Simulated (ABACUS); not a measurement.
Run report: PbF2, band-structure run (part 1 of 2)

The run: band-structure run of PbF2 (3 atoms in the cell). Method and program: Kohn-Sham DFT of a periodic cell, PBEsol, PseudoDojo NC SR 0.4.1 PBEsol standard, no spin polarisation (ABACUS 3.10.1).

The structure derives from an entry of the Crystallography Open Database. It belongs to a series of runs on one base structure; here: bands on the converged density.

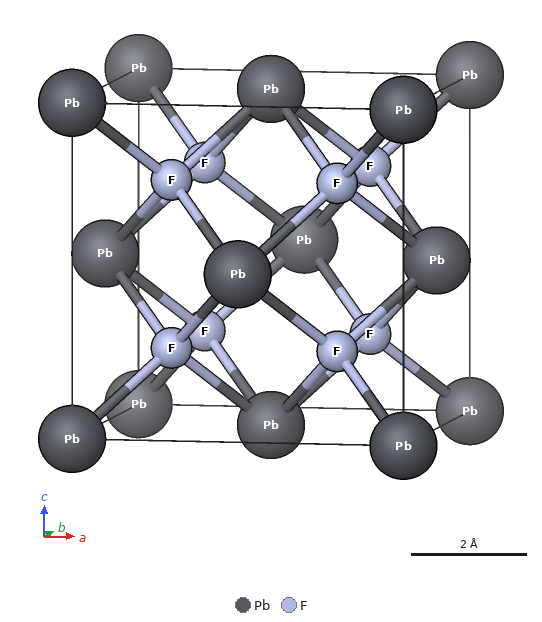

The structure as given in the input (ball-and-stick view of the cell 4 times as large as that of the calculation, set on its symmetry axes, seen slightly off an axis). Near neighbours in the crystal (not all of them lie inside the picture): Pb has 8 F at 2.57 Å; F has 4 Pb at 2.57 Å.

Input
```
INPUT_PARAMETERS
suffix              PbF2
calculation         nscf
basis_type          pw
pseudo_dir          ./
symmetry            -1
dft_functional      pbesol
ecutwfc             84.0
pseudo_rcut         7
nspin               1
nbands              24
ks_solver           dav
smearing_method     fd
smearing_sigma      0.00367493
scf_thr             1e-08
scf_nmax            100
mixing_type         broyden
mixing_beta         0.7
init_chg            file
pw_diag_thr         1e-07
out_band            1
kpar                4
```

File STRU
```
ATOMIC_SPECIES
Pb 207.2000 Pb.upf
F 18.9984 F.upf

LATTICE_CONSTANT
1.8897261246

LATTICE_VECTORS
-2.9636600000 0.0000000000 2.9636600000
0.0000000000 2.9636600000 2.9636600000
-2.9636600000 2.9636600000 0.0000000000

ATOMIC_POSITIONS
Direct

Pb
0.0
1
0.0000000000 0.0000000000 0.0000000000 1 1 1

F
0.0
2
0.2500000000 0.2500000000 0.2500000000 1 1 1
0.7500000000 0.7500000000 0.7500000000 1 1 1
```

File KPT
```
K_POINTS
12
Line
0.00000000 0.00000000 0.00000000 10 // G
0.50000000 0.00000000 0.50000000 10 // X
0.50000000 0.25000000 0.75000000 10 // W
0.37500000 0.37500000 0.75000000 10 // K
0.00000000 0.00000000 0.00000000 10 // G
0.50000000 0.50000000 0.50000000 10 // L
0.62500000 0.25000000 0.62500000 10 // U
0.50000000 0.25000000 0.75000000 10 // W
0.50000000 0.50000000 0.50000000 10 // L
0.37500000 0.37500000 0.75000000 1 // K
0.62500000 0.25000000 0.62500000 10 // U
0.50000000 0.00000000 0.50000000 1 // X
```

Command:
```bash
OMP_NUM_THREADS=1 mpirun -np 4 abacus > log
```

Output
```
ABACUS v3.10.1

               Atomic-orbital Based Ab-initio Computation at UStc

 ------------------------------------------------------------------------------------

 READING GENERAL INFORMATION
                           global_out_dir = OUT.PbF2/
                           global_in_card = INPUT
                               pseudo_dir = ./
                              orbital_dir =
                                    DSIZE = 4
                                    GSIZE = 1

 READING UNITCELL INFORMATION
                                    ntype = 2
                  lattice constant (Bohr) = 1.88973
              lattice constant (Angstrom) = 1

 READING ATOM TYPE 1
                               atom label = Pb
                      L=0, number of zeta = 1
                      L=1, number of zeta = 1
                      L=2, number of zeta = 1
             number of atom for this type = 1

 READING ATOM TYPE 2
                               atom label = F
                      L=0, number of zeta = 1
                      L=1, number of zeta = 1
                      L=2, number of zeta = 1
             number of atom for this type = 2

                        TOTAL ATOM NUMBER = 3
DIRECT COORDINATES
    atom                   x                   y                   z     mag                  vx                  vy                  vz
taud_Pb1            0.0000000000        0.0000000000        0.0000000000  0.0000        0.0000000000        0.0000000000        0.0000000000
taud_F1            0.2500000000        0.2500000000        0.2500000000  0.0000        0.0000000000        0.0000000000        0.0000000000
taud_F2            0.7500000000        0.7500000000        0.7500000000  0.0000        0.0000000000        0.0000000000        0.0000000000

                          Volume (Bohr^3) = 351.327
                             Volume (A^3) = 52.0613

 Lattice vectors: (Cartesian coordinate: in unit of a_0)
             -2.96366                  +0            +2.96366
                   +0            +2.96366            +2.96366
             -2.96366            +2.96366                  +0
 Reciprocal vectors: (Cartesian coordinate: in unit of 2 pi/a_0)
             -0.16871            -0.16871            +0.16871
             +0.16871            +0.16871            +0.16871
             -0.16871            +0.16871            -0.16871
 The esolver type has been set to : ksdft_pw

                PAO radial cut off (Bohr) = 7

 Read in pseudopotential file is Pb.upf
                     pseudopotential type = NC
          exchange-correlation functional = PBESOL
                 nonlocal core correction = 1
                        valence electrons = 14
                                     lmax = 2
                           number of zeta = 3
                     number of projectors = 6
                           L of projector = 0
                           L of projector = 0
                           L of projector = 1
                           L of projector = 1
                           L of projector = 2
                           L of projector = 2
                PAO radial cut off (Bohr) = 7

 Read in pseudopotential file is F.upf
                     pseudopotential type = NC
          exchange-correlation functional = PBESOL
                 nonlocal core correction = 1
                        valence electrons = 7
                                     lmax = 2
                           number of zeta = 2
                     number of projectors = 5
                           L of projector = 0
                           L of projector = 0
                           L of projector = 1
                           L of projector = 1
                           L of projector = 2
     initial pseudo atomic orbital number = 17

 SETUP THE ELECTRONS NUMBER
            electron number of element Pb = 14
      total electron number of element Pb = 14
             electron number of element F = 7
       total electron number of element F = 14
            AUTOSET number of electrons:  = 28
                           occupied bands = 14
                                   NBANDS = 24
                                   NLOCAL = 27

%%%%%%%%%%%%%%%%%%%%%%%%%%%%%%%%%%%%%%%%%%%%%%%%%%%%%%%%%%%%%%%%%%%%%%%%%%%%%%%%%%%%%%%%%%%%%%%%%%%%%%%%%%
 Warning: the number of valence electrons in pseudopotential > 4 for Pb: [Xe] 4f14 5d10 6s2 6p2
 Pseudopotentials with additional electrons can yield (more) accurate outcomes, but may be less efficient.
 If you're confident that your chosen pseudopotential is appropriate, you can safely ignore this warning.
%%%%%%%%%%%%%%%%%%%%%%%%%%%%%%%%%%%%%%%%%%%%%%%%%%%%%%%%%%%%%%%%%%%%%%%%%%%%%%%%%%%%%%%%%%%%%%%%%%%%%%%%%%

 SETUP THE PLANE WAVE BASIS
 energy cutoff for charge/potential (unit:Ry) = 336
            fft grid for charge/potential = [ 48, 48, 48 ]
                        fft grid division = [ 1, 1, 1 ]
        big fft grid for charge/potential = [ 48, 48, 48 ]
                                     nbxx = 110592
                                     nrxx = 110592

 SETUP PLANE WAVES FOR CHARGE/POTENTIAL
                    number of plane waves = 36613
                         number of sticks = 1459

 PARALLEL PW FOR CHARGE/POTENTIAL
     PROC   COLUMNS(POT)             PW
        1           1459          36613
 --------------- sum -------------------
        1           1459          36613
                            number of |g| = 358
                                  max |g| = 30.3702
                                  min |g| = 0

----------- Double Check Mixing Parameters Begin ------------
mixing_type: broyden
mixing_beta: 0.7
mixing_gg0: 1
mixing_gg0_min: 0.1
mixing_ndim: 8
----------- Double Check Mixing Parameters End ------------

 SETUP K-POINTS
                                    nspin = 1
                                   nkstot = 102
K-POINTS DIRECT COORDINATES
 KPOINTS    DIRECT_X    DIRECT_Y    DIRECT_Z  WEIGHT
       1  0.00000000  0.00000000  0.00000000  1.0000
       2  0.05000000  0.00000000  0.05000000  1.0000
       3  0.10000000  0.00000000  0.10000000  1.0000
       4  0.15000000  0.00000000  0.15000000  1.0000
       5  0.20000000  0.00000000  0.20000000  1.0000
       6  0.25000000  0.00000000  0.25000000  1.0000
       7  0.30000000  0.00000000  0.30000000  1.0000
       8  0.35000000  0.00000000  0.35000000  1.0000
       9  0.40000000  0.00000000  0.40000000  1.0000
      10  0.45000000  0.00000000  0.45000000  1.0000
      11  0.50000000  0.00000000  0.50000000  1.0000
      12  0.50000000  0.02500000  0.52500000  1.0000
      13  0.50000000  0.05000000  0.55000000  1.0000
      14  0.50000000  0.07500000  0.57500000  1.0000
      15  0.50000000  0.10000000  0.60000000  1.0000
      16  0.50000000  0.12500000  0.62500000  1.0000
      17  0.50000000  0.15000000  0.65000000  1.0000
      18  0.50000000  0.17500000  0.67500000  1.0000
      19  0.50000000  0.20000000  0.70000000  1.0000
      20  0.50000000  0.22500000  0.72500000  1.0000
      21  0.50000000  0.25000000  0.75000000  1.0000
      22  0.48750000  0.26250000  0.75000000  1.0000
      23  0.47500000  0.27500000  0.75000000  1.0000
      24  0.46250000  0.28750000  0.75000000  1.0000
      25  0.45000000  0.30000000  0.75000000  1.0000
      26  0.43750000  0.31250000  0.75000000  1.0000
      27  0.42500000  0.32500000  0.75000000  1.0000
      28  0.41250000  0.33750000  0.75000000  1.0000
      29  0.40000000  0.35000000  0.75000000  1.0000
      30  0.38750000  0.36250000  0.75000000  1.0000
[... 72 further k points ...]

           k-point number in this process = 26
       minimum distributed K point number = 25

[... K-POINTS CARTESIAN COORDINATES: 26 rows ...]

[... K-POINTS DIRECT COORDINATES: 26 rows ...]

 SETUP PLANE WAVES FOR WAVE FUNCTIONS
     energy cutoff for wavefunc (unit:Ry) = 84
              fft grid for wave functions = [ 48, 48, 48 ]
                    number of plane waves = 5601
                         number of sticks = 421

 PARALLEL PW FOR WAVE FUNCTIONS
     PROC   COLUMNS(POT)             PW
        1            421           5601
 --------------- sum -------------------
        1            421           5601

 SETUP NONLOCAL PSEUDOPOTENTIALS IN PLANE WAVE BASIS
 Pb non-local projectors:
 projector 1 L=0
 projector 2 L=0
 projector 3 L=1
 projector 4 L=1
 projector 5 L=2
 projector 6 L=2
 F non-local projectors:
 projector 1 L=0
 projector 2 L=0
 projector 3 L=1
 projector 4 L=1
 projector 5 L=2
      TOTAL NUMBER OF NONLOCAL PROJECTORS = 44

 Init Non-Local PseudoPotential table :
 Init Non-Local-Pseudopotential done.

                                     npwx = 4605

 Make real space PAO into reciprocal space.
       max mesh points in Pseudopotential = 701
     dq(describe PAO in reciprocal space) = 0.01
                                    max q = 1104

 number of pseudo atomic orbitals for Pb is 3
WARNING: norm of atomic wavefunction # 2 of atomic type Pb is 0.999895, renormalized
WARNING: norm of atomic wavefunction # 3 of atomic type Pb is 0.990856, renormalized

 number of pseudo atomic orbitals for F is 2
WARNING: norm of atomic wavefunction # 2 of atomic type F is 0.999994, renormalized

 -------------------------------------------
 NONSELF-CONSISTENT
 -------------------------------------------
                                 init_chg = file
 try to read charge from file
 Read in the charge density: OUT.PbF2//PbF2-CHARGE-DENSITY.restart

 PW ALGORITHM --------------- ION=   1  ELEC=   1--------------------------------

 k(1/102) Iter steps (avg)=12 threshold=1e-07
```

The ABACUS run behind this: 3 atoms in its input, one SCF iteration, on 4 MPI ranks of Intel Xeon 6975P-C (Granite Rapids).
